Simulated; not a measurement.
# GaGe3: structure types compared, part 4 of 4

2 trial structures of GaGe3 are relaxed, then compared.

DFT r2SCAN, scalar-relativistic, plane waves, PAW. The steps go on from the part before.

## 8. Full relaxation (candidate B)

Input file input.yaml:

```yaml
crystal:
  lattice:
    - [0.0, 3.3630312772, 3.3630312772]
    - [3.3630312772, 0.0, 3.3630312772]
    - [3.3630312772, 3.3630312772, 0.0]
  atoms:
    - { symbol: Ga, position: [0.0, 0.0, 0.0] }
    - { symbol: Ge, position: [0.5, 0.5, 0.5] }
    - { symbol: Ge, position: [0.25, 0.25, 0.25] }
    - { symbol: Ge, position: [0.75, 0.75, 0.75] }
basis:
  ecutwfc: 500
kpoints:
  mp_grid: { grid: [12, 12, 12] }
hamiltonian:
  xc: r2scan
scf:
  occupations: { method: gaussian, width: 0.1 }
output:
  forces: true
  stress: true
  eigenvalues: true
relax:
  adjacent_minimum: "off"
  f_tol: 0.01
  max_steps: 80
  cell: { stress_tol: 0.05 }
```

Command:

```console
dft run input.yaml --threads 1 --pin off --max-ram 2560MiB --backend cpu --events-out ev --progress --plain --runs-dir out
```

The program printed:

```text
Warning: RAYON_NUM_THREADS=1 ignored (pool sized by the plan → 1); use --threads N
Engine: dft, aarch64-unknown-linux-gnu
Pseudopotentials: kind: paw
Pseudopotential: Ga, paw, valence charge 13, recommended cutoff 500 eV (meta_gga), Ga.paw
Pseudopotential: Ge, paw, valence charge 14, recommended cutoff 500 eV (meta_gga), Ge.paw
Functional definition: r2SCAN
  parameter k0 = 0.174
  parameter k1 = 0.065
  parameter a1 = 4.9479
  exchange = r2scan_x(k0 = k0, k1 = k1, a1 = a1)
  correlation = r2scan_c
Crystal: 4 atoms, lattice volume = 76.072 Å³
Basis set: ecut = 500 eV, 1917 PW (Γ), exchange–correlation on 144×144×144 points (64 copies of the dense FFT grid, shifted against one another)
Bands: 33, of which v1, the nominal top of the filled ones, is band 28 counted from 1 (27 counted from 0)
Symmetry: 48 space group operations
Space group: Fm-3m (ITA 225), of the structure as read, at distance tolerance 4.2e-5 Å
k-points: 72 of 1728
Non-local potential: Ga, projectors of the file, l = 0: 2, l = 1: 2, l = 2: 3, l = 3: 1
Non-local potential: Ge, projectors of the file, l = 0: 2, l = 1: 2, l = 2: 3, l = 3: 1
PAW form: soft (Blöchl's): semilocal exchange-correlation on the pseudo side does not see the compensation charge
PAW frozen core: Ga, regenerated for the run's functional (the file was generated under x = pbe(κ = 0.804, μ = 0.2195149727645171), c = pbe(β = 0.06672455060314922))
PAW frozen core: Ge, regenerated for the run's functional (the file was generated under x = pbe(κ = 0.804, μ = 0.2195149727645171), c = pbe(β = 0.06672455060314922))
PAW one-centre angular grid: Ga, 590 points (default); XC on 160 Gauss nodes
PAW one-centre angular grid: Ge, 590 points (default); XC on 160 Gauss nodes
Initial density: superposition of atomic densities (neutral atoms: chi_scale 0, normalization atom), corrected by the library's trained network
Initial wavefunctions: pseudopotential atomic-orbital guess
Functional: x = r2scan, c = r2scan; τ floored in thin density (d = 2e-4 eV/Å³)
SCF iter   1: F=—  HF=-16697.045718 eV  |F-HF|=—  |Δ(HF+E_count)|=         —  Δρ=7.85e-3  dr2=1.71e-2  dr2_τ=1.16e-3  ethr=1.77e-3  ⟨swp⟩=6.4  Hψ=19348  notcnv=0  defer=36
automatic band count: the SCF goes on with 38 bands, as 33 were too few: the levels above may hold too much charge
preconditioner: auto → Kerker (q_TF=auto, 2.585 Å⁻¹)  [metal: Δε(μ)=0.025 eV  Ē_g=23.809 eV  σ=0.100 eV  W_gap=0.14  n_scr=14 (ndim 8)  ℏωp=31.6 eV  f_vac=0.000  D(μ)=1.99/eV (n_scr^D=14)]
SCF iter   2: F=—  HF=-16697.064297 eV  |F-HF|=—  |Δ(HF+E_count)|=   1.86e-2  Δρ=2.17e-3  dr2=2.27e-3  dr2_τ=5.80e-5  ethr=3.11e-5  ⟨swp⟩=2.0  Hψ=5811  notcnv=0  defer=237
SCF iter   3: F=—  HF=-16697.065045 eV  |F-HF|=—  |Δ(HF+E_count)|=   7.47e-4  Δρ=1.59e-3  dr2=1.25e-3  dr2_τ=9.13e-6  ethr=4.13e-6  ⟨swp⟩=2.0  Hψ=3398  notcnv=0  defer=237
SCF iter   4: F=—  HF=-16697.065536 eV  |F-HF|=—  |Δ(HF+E_count)|=   4.91e-4  Δρ=5.79e-4  dr2=3.01e-4  dr2_τ=3.20e-6  ethr=2.28e-6  ⟨swp⟩=2.0  Hψ=3410  notcnv=0  defer=237
SCF iter   5: F=—  HF=-16697.065510 eV  |F-HF|=—  |Δ(HF+E_count)|=   2.57e-5  Δρ=2.08e-4  dr2=4.37e-5  dr2_τ=1.88e-7  ethr=5.47e-7  ⟨swp⟩=2.0  Hψ=4477  notcnv=0  defer=237
SCF iter   6: F=—  HF=-16697.065538 eV  |F-HF|=—  |Δ(HF+E_count)|=   2.77e-5  Δρ=5.57e-5  dr2=3.53e-6  dr2_τ=1.62e-8  ethr=7.94e-8  ⟨swp⟩=2.0  Hψ=3056  notcnv=0  defer=237
SCF iter   7: F=-16697.065543 eV  HF=-16697.065542 eV  |F-HF|=6.66e-8  |Δ(HF+E_count)|=   4.53e-6  Δρ=8.22e-6  dr2=4.05e-8  dr2_τ=2.54e-10  ethr=1.82e-10  ⟨swp⟩=7.7  Hψ=13519  notcnv=0
SCF 1 converged in 7 iterations: F = -16697.065543 eV  dr2 = 4.05e-8
relax step   1: F+E_penalty+E_count = -16697.06554254 eV  Δ(F+E_penalty+E_count) = +0.000e0 eV  max|allowed force component| = 2.891e-18 eV/Å  Δτ_max = 0.0000 Å  P = -0.812 GPa  Ω = 76.072 Å³  (7 SCF iters, dr2 threshold 1.00e-7 eV, accepted)
Crystal: 4 atoms, lattice volume = 74.641 Å³
Bands: 38, of which v1, the nominal top of the filled ones, is band 28 counted from 1 (27 counted from 0)
Initial density: handed on by an earlier stage of this run
Initial wavefunctions: those handed on with the density
iter 1 solved again at ethr=3.01e-7 eV; its pass at ethr=3.10e-3 eV (dr2=1.65e-4 eV) is discarded
SCF iter   1: F=—  HF=-16697.060412 eV  |F-HF|=—  |Δ(HF+E_count)|=         —  Δρ=4.10e-4  dr2=1.70e-4  dr2_τ=1.33e-3  ethr=3.01e-7  ⟨swp⟩=2.0  Hψ=12632  notcnv=0
preconditioner: auto → Kerker (q_TF=auto, 2.593 Å⁻¹)  [metal: Δε(μ)=0.031 eV  Ē_g=23.736 eV  σ=0.100 eV  W_gap=0.18  n_scr=14 (ndim 8)  ℏωp=31.9 eV  f_vac=0.000  D(μ)=2.23/eV (n_scr^D=14)]
SCF iter   2: F=—  HF=-16697.067978 eV  |F-HF|=—  |Δ(HF+E_count)|=   7.57e-3  Δρ=2.66e-4  dr2=3.69e-5  dr2_τ=6.48e-7  ethr=3.01e-7  ⟨swp⟩=2.0  Hψ=4595  notcnv=0
SCF iter   3: F=—  HF=-16697.067992 eV  |F-HF|=—  |Δ(HF+E_count)|=   1.46e-5  Δρ=1.77e-4  dr2=1.31e-5  dr2_τ=2.35e-7  ethr=6.70e-8  ⟨swp⟩=2.0  Hψ=3647  notcnv=0
SCF iter   4: F=—  HF=-16697.068002 eV  |F-HF|=—  |Δ(HF+E_count)|=   9.83e-6  Δρ=5.21e-5  dr2=1.75e-6  dr2_τ=2.90e-8  ethr=2.39e-8  ⟨swp⟩=2.0  Hψ=3649  notcnv=0
SCF iter   5: F=-16697.068002 eV  HF=-16697.068002 eV  |F-HF|=5.96e-8  |Δ(HF+E_count)|=   4.17e-7  Δρ=1.24e-5  dr2=8.31e-8  dr2_τ=1.16e-9  ethr=7.27e-10  ⟨swp⟩=5.4  Hψ=10535  notcnv=0
SCF 2 converged in 5 iterations: F = -16697.068002 eV  dr2 = 8.31e-8
relax step   2: F+E_penalty+E_count = -16697.06800195 eV  Δ(F+E_penalty+E_count) = -2.459e-3 eV  max|allowed force component| = 3.180e-17 eV/Å  Δτ_max = 0.0000 Å  P = +0.402 GPa  Ω = 74.641 Å³  energy of the carried Pulay correction = +5.382e-4 eV  (5 SCF iters, dr2 threshold 4.00e-7 eV, accepted)
Crystal: 4 atoms, lattice volume = 75.109 Å³
iter 1 solved again at ethr=4.13e-8 eV; its pass at ethr=3.10e-3 eV (dr2=2.27e-5 eV) is discarded
SCF iter   1: F=—  HF=-16697.067492 eV  |F-HF|=—  |Δ(HF+E_count)|=         —  Δρ=1.44e-4  dr2=2.11e-5  dr2_τ=1.46e-4  ethr=4.13e-8  ⟨swp⟩=2.0  Hψ=12179  notcnv=0
preconditioner: auto → Kerker (q_TF=auto, 2.590 Å⁻¹)  [metal: Δε(μ)=0.044 eV  Ē_g=23.704 eV  σ=0.100 eV  W_gap=0.24  n_scr=14 (ndim 8)  ℏωp=31.8 eV  f_vac=0.000  D(μ)=2.14/eV (n_scr^D=14)]
SCF iter   2: F=—  HF=-16697.068394 eV  |F-HF|=—  |Δ(HF+E_count)|=   9.03e-4  Δρ=8.21e-5  dr2=3.44e-6  dr2_τ=7.33e-8  ethr=3.83e-8  ⟨swp⟩=2.0  Hψ=4676  notcnv=0
SCF iter   3: F=—  HF=-16697.068396 eV  |F-HF|=—  |Δ(HF+E_count)|=   1.22e-6  Δρ=5.42e-5  dr2=1.21e-6  dr2_τ=2.42e-8  ethr=6.26e-9  ⟨swp⟩=2.0  Hψ=3647  notcnv=0
SCF iter   4: F=-16697.068396 eV  HF=-16697.068396 eV  |F-HF|=1.91e-7  |Δ(HF+E_count)|=   8.01e-7  Δρ=1.59e-5  dr2=1.68e-7  dr2_τ=2.76e-9  ethr=7.27e-10  ⟨swp⟩=2.2  Hψ=8902  notcnv=0
SCF 3 converged in 4 iterations: F = -16697.068396 eV  dr2 = 1.68e-7
relax step   3: F+E_penalty+E_count = -16697.06839616 eV  Δ(F+E_penalty+E_count) = -3.942e-4 eV  max|allowed force component| = 7.344e-17 eV/Å  Δτ_max = 0.0000 Å  P = -0.008 GPa  Ω = 75.109 Å³  energy of the carried Pulay correction = +3.611e-4 eV  (4 SCF iters, dr2 threshold 4.00e-7 eV, accepted)
Initial wavefunctions: pseudopotential atomic-orbital guess (no wavefunctions were taken with the density)
iter 1 solved again at ethr=1.91e-8 eV; its pass at ethr=3.10e-3 eV (dr2=1.05e-5 eV) is discarded
SCF iter   1: F=—  HF=-16697.068059 eV  |F-HF|=—  |Δ(HF+E_count)|=         —  Δρ=1.80e-5  dr2=1.28e-7  dr2_τ=8.95e-8  ethr=1.91e-8  ⟨swp⟩=3.0  Hψ=17016  notcnv=0
preconditioner: auto → Kerker (q_TF=auto, 2.590 Å⁻¹)  [metal: Δε(μ)=0.043 eV  Ē_g=23.705 eV  σ=0.100 eV  W_gap=0.24  n_scr=14 (ndim 8)  ℏωp=31.8 eV  f_vac=0.000  D(μ)=2.15/eV (n_scr^D=14)]
SCF iter   2: F=—  HF=-16697.068058 eV  |F-HF|=—  |Δ(HF+E_count)|=   2.07e-7  Δρ=1.69e-5  dr2=7.51e-8  dr2_τ=3.99e-9  ethr=2.33e-10  ⟨swp⟩=2.0  Hψ=4735  notcnv=0
SCF iter   3: F=—  HF=-16697.068058 eV  |F-HF|=—  |Δ(HF+E_count)|=   4.74e-8  Δρ=9.16e-6  dr2=2.40e-8  dr2_τ=1.01e-9  ethr=1.36e-10  ⟨swp⟩=2.0  Hψ=3371  notcnv=0
SCF iter   4: F=—  HF=-16697.068058 eV  |F-HF|=—  |Δ(HF+E_count)|=   2.76e-8  Δρ=1.45e-6  dr2=8.94e-10  dr2_τ=1.29e-11  ethr=4.37e-11  ⟨swp⟩=2.0  Hψ=3653  notcnv=0
SCF iter   5: F=—  HF=-16697.068058 eV  |F-HF|=—  |Δ(HF+E_count)|=  1.82e-10  Δρ=6.07e-7  dr2=1.66e-10  dr2_τ=3.76e-12  ethr=1.63e-12  ⟨swp⟩=2.0  Hψ=4732  notcnv=0
SCF iter   6: F=-16697.068058 eV  HF=-16697.068058 eV  |F-HF|=7.28e-12  |Δ(HF+E_count)|=  3.38e-10  Δρ=1.42e-7  dr2=1.07e-11  dr2_τ=1.20e-13  ethr=1.00e-12  ⟨swp⟩=4.2  Hψ=8129  notcnv=0
SCF 4 converged in 6 iterations: F = -16697.068058 eV  dr2 = 1.07e-11
relax step   4: F+E_penalty+E_count = -16697.06805844 eV  Δ(F+E_penalty+E_count) = +3.377e-4 eV  max|allowed force component| = 7.401e-17 eV/Å  Δτ_max = 0.0000 Å  P = -0.012 GPa  Ω = 75.109 Å³  stress off target by 1.20e-2 GPa  SCF on the basis re-selected at this cell (its energy is not comparable with the rows above)  (6 SCF iters)
basis re-selected at this cell: Δ(F+E_penalty+E_count) = +3.377e-4 eV, ΔP = -0.003 GPa vs the last step (what re-selecting the basis moved, of the pressure what is left beyond the Pulay correction that the steps carried, after the strain that the cell walked since its last selection, with what the two solves' SCF thresholds leave and, on support functions, any second-order correction that the steps lacked; it is no measure of the basis error at this ecutwfc). This SCF's stress stands 1.20e-2 GPa from its target on what of the cell is left free (relax.cell.stress_tol is 5.00e-2 GPa) and its largest allowed force component is 7.40e-17 eV/Å (relax.f_tol is 1.00e-2 eV/Å): within both
SCF converged after 6 iterations
Free energy (F): -16697.068058 eV
Harris-Foulkes:  -16697.068058 eV  (|F-HF|=7.28e-12)
Internal energy: -16697.057328 eV  (E = F + TS)
E sigma→0 (E₀):  -16697.062693 eV
Entropy (-TS):   -0.010730 eV (-2.683 meV/atom)
Fermi energy:    10.707715 eV
--- Per-component energies (eV) ---
  E_band       = -406.669405
  E_kinetic    = 443.518447
  E_local      = -8157.785933  (includes V_loc(G=0)·N_el)
  E_nonlocal   = 1672.968937
  E_hartree    = 3627.942181
  E_xc         = -269.252423
  E_vxc        = -263.944293  (∫ρ·V_xc dr)
  E_paw        = -8090.457452  (= ΣΔE_a)
  E_vpaw       = -1372.821718  (= ΣTr[D̂ρ^β])
  E_aug_tail   = -0.000000  (compensation charges beyond the density's cutoff)
  E_vtau       = 15.510998  (kinetic-family band-sum trace: ∫τ·v_τ [+ j·A + Jᵃ·Aᵃ] dr)
  E_ewald      = -5920.080717
  E_core_change = -3.910367  (= ΣΔE_core)
  E_smearing   = -0.010730  (= −TS)
  E_closure    = -0.000000  (closes the sum)
  Σ components = -16697.068058   (vs F -16697.068058, Δ=0.00e0)
--- Forces (eV/Å), atoms counted from 1 ---
  atom   1  Ga     0.00000000     0.00000000     0.00000000
  atom   2  Ge     0.00000000     0.00000000     0.00000000
  atom   3  Ge     0.00000000     0.00000000     0.00000000
  atom   4  Ge    -0.00000000    -0.00000000    -0.00000000
  max |Σ_I F_I| component: 9.25e-18 eV/Å
--- Stress (GPa, compression-positive) ---
       -0.011973      -0.000000      -0.000000
       -0.000000      -0.011973      -0.000000
       -0.000000      -0.000000      -0.011973
  P = ⅓ Tr σ = -0.0120 GPa (-0.120 kbar)
--- Band table (eV; the first three rows and the last of 72) ---
  k-point 0: bands = ["-14.6963", "-14.6963", "-14.6853", "-14.6853", "-14.6853", "-14.6691", "-14.6691", "-14.6691", "-14.6200", "-14.6200", "-14.5983", "-14.5983", "-14.5875", "-14.5875", "-14.5875", "-4.6951", "-4.6951", "-4.6951", "-4.6653", "-4.6653", "-2.7177", "4.8457", "6.0900", "8.9364", "8.9364", "8.9364", "9.2621", "9.2621", "9.2621", "9.9248", "10.8905", "10.8905", "10.8905", "15.7967", "15.7967", "21.3509", "21.3509", "21.3509"]
  k-point 1: bands = ["-14.6949", "-14.6949", "-14.6883", "-14.6871", "-14.6871", "-14.6675", "-14.6675", "-14.6646", "-14.6211", "-14.6211", "-14.5987", "-14.5987", "-14.5890", "-14.5868", "-14.5868", "-4.6958", "-4.6946", "-4.6946", "-4.6654", "-4.6654", "-2.6453", "4.6687", "5.8329", "8.3241", "8.5653", "8.5653", "9.2538", "9.6926", "9.6926", "10.5001", "10.7733", "10.7733", "11.7877", "16.1358", "16.1358", "20.6803", "21.1715", "21.1715"]
  k-point 2: bands = ["-14.6923", "-14.6920", "-14.6920", "-14.6898", "-14.6898", "-14.6644", "-14.6644", "-14.6569", "-14.6244", "-14.6244", "-14.6002", "-14.6002", "-14.5929", "-14.5851", "-14.5851", "-4.6979", "-4.6932", "-4.6932", "-4.6659", "-4.6659", "-2.4282", "4.0471", "5.3260", "8.0387", "8.1903", "8.1903", "8.8294", "9.8499", "9.8499", "10.9413", "10.9413", "12.1147", "13.2505", "17.0278", "17.0278", "19.2279", "20.5585", "20.5585"]
  k-point 71: bands = ["-14.7035", "-14.6944", "-14.6944", "-14.6751", "-14.6686", "-14.6609", "-14.6609", "-14.6487", "-14.6332", "-14.6332", "-14.6157", "-14.6091", "-14.5898", "-14.5898", "-14.5713", "-4.6991", "-4.6991", "-4.6803", "-4.6764", "-4.6659", "1.2795", "1.3452", "1.3452", "2.9728", "8.7979", "8.7979", "9.2342", "9.4698", "14.3912", "14.5573", "15.2468", "15.2468", "17.1661", "17.2238", "17.2238", "17.3678", "22.5576", "22.5576"]
--- Relaxed structure (3 steps of the walk, 3 accepted, 1 SCFs on fresh bases) ---
  F+E_penalty+E_count = -16697.06805844 eV   max|allowed force component| = 7.401e-17 eV/Å   (the final SCF, on the basis selected at the relaxed cell)
  cell:  # Å, volume = 75.1091 Å³
    - [6.5762145299558704e-34, 3.348787603908488, 3.348787603908488]
    - [3.348787603908488, 6.528445417147474e-35, 3.348787603908488]
    - [3.348787603908488, 3.348787603908488, 2.4839938660366006e-34]
  atoms:
    - { symbol: Ga, position: [6.290216948267721e-34, -6.561269047038746e-34, -4.997033723250809e-34] }
    - { symbol: Ge, position: [0.5, 0.5, 0.5] }
    - { symbol: Ge, position: [0.25, 0.25, 0.25] }
    - { symbol: Ge, position: [0.75, 0.75, 0.75] }
```

Wall time 90 s (1 thread of Arm Neoverse V2, shared host); peak memory 0.68 GiB.

The steps of the relaxation:

| step | E - E(step 1) (eV/cell) | largest force component (eV/Å) | pressure (GPa) | volume (Å³) |
| --- | --- | --- | --- | --- |
| 1 | 0.0000 | 0.0000 | -0.81 | 76.07 |
| 2 | -0.0025 | 0.0000 | 0.40 | 74.64 |
| 3 | -0.0029 | 0.0000 | -0.01 | 75.11 |
| 4 | -0.0025 | 0.0000 | -0.01 | 75.11 |

Step 1 is the start. Step 4 repeats the geometry before it on a plane-wave basis chosen anew for that cell, so its energy need not be comparable with the rows above.

Lengths and angles in the start's conventional setting:

|  | before | after | change |
| --- | --- | --- | --- |
| a (Å) | 6.726 | 6.698 | -0.4 % |
| b (Å) | 6.726 | 6.698 | -0.4 % |
| c (Å) | 6.726 | 6.698 | -0.4 % |
| volume (Å³/atom) | 19.02 | 18.78 | -1.3 % |
| shortest distance (Å) | 2.912 | 2.900 | -0.4 % |
| space group (0.01 Å) | Fm-3m | Fm-3m | same |

Forces and stress were held to the start's 48 operations: a distortion of lower symmetry was not tested.

## 9. The same system, input altered

Input file input.yaml:

```yaml
crystal:
  lattice:
    - [0.0, 3.3487876039, 3.3487876039]
    - [3.3487876039, 0.0, 3.3487876039]
    - [3.3487876039, 3.3487876039, 0.0]
  atoms:
    - { symbol: Ga, position: [0.0, 0.0, 0.0], spin: 2.0 }
    - { symbol: Ge, position: [0.5, 0.5, 0.5] }
    - { symbol: Ge, position: [0.25, 0.25, 0.25] }
    - { symbol: Ge, position: [0.75, 0.75, 0.75] }
basis:
  ecutwfc: 500
kpoints:
  mp_grid: { grid: [12, 12, 12] }
hamiltonian:
  xc: r2scan
scf:
  occupations: { method: gaussian, width: 0.1 }
  max_iter: 100
output:
  forces: true
  eigenvalues: true
  stress: true
```

Command:

```console
dft run input.yaml --threads 1 --pin off --max-ram 2560MiB --backend cpu --events-out ev --progress --plain --runs-dir out
```

The program printed:

```text
Error: inconsistent input (magnetization.spin_polarized): false but per-atom `spin:`, `per_species`, `initial_magnetization`, `magnetic_field`, or `spin_locking` is set
```

It took 0.02 s on 1 thread of Arm Neoverse V2, shared host; peak memory 0.03 GiB.

## 10. Why it ended so

The run ended at the input check. Its message: «inconsistent input (magnetization.spin_polarized): false but per-atom `spin:`, `per_species`, `initial_magnetization`, `magnetic_field`, or `spin_locking` is set»

Moments need two spin channels, and the input asks for one.

The cure: switch spin polarisation on, or remove the moments.

## 11. Ranking

The summary covers parts 1 to 4.

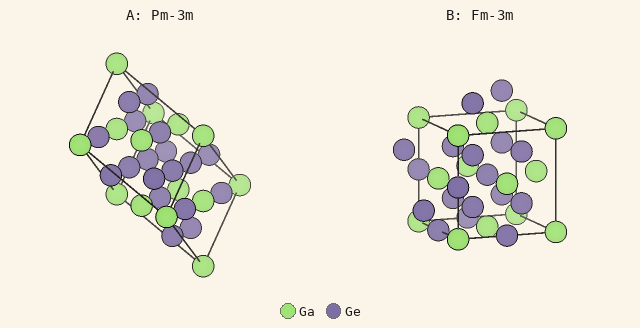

The relaxed structures, one cell each, at one scale.

Formation energies count from the elements, computed with the same settings in runs not shown here.

```
candidate                                                             start  space group at the end  atoms  volume (Å³/atom)  energy above the lowest (meV/atom)  gap on the mesh (eV)  formation energy (eV/atom)
        A  structure listed in a database for this formula (Pm-3m, No. 221)                   Pm-3m      4             18.70                                 0.0                  0.00                      +0.473
        B                                 BiF3 (D0_3) type (Fm-3m, No. 225)                   Fm-3m      4             18.78                                 7.2                  0.00                      +0.480
```

A (Pm-3m) is lowest, 7 meV/atom under B. Other structures, not tried here, may lie lower. The lowest formation energy here, +0.47 eV/atom, is positive, so the elements lie lower than the structures tried; another structure of the compound can lie lower.
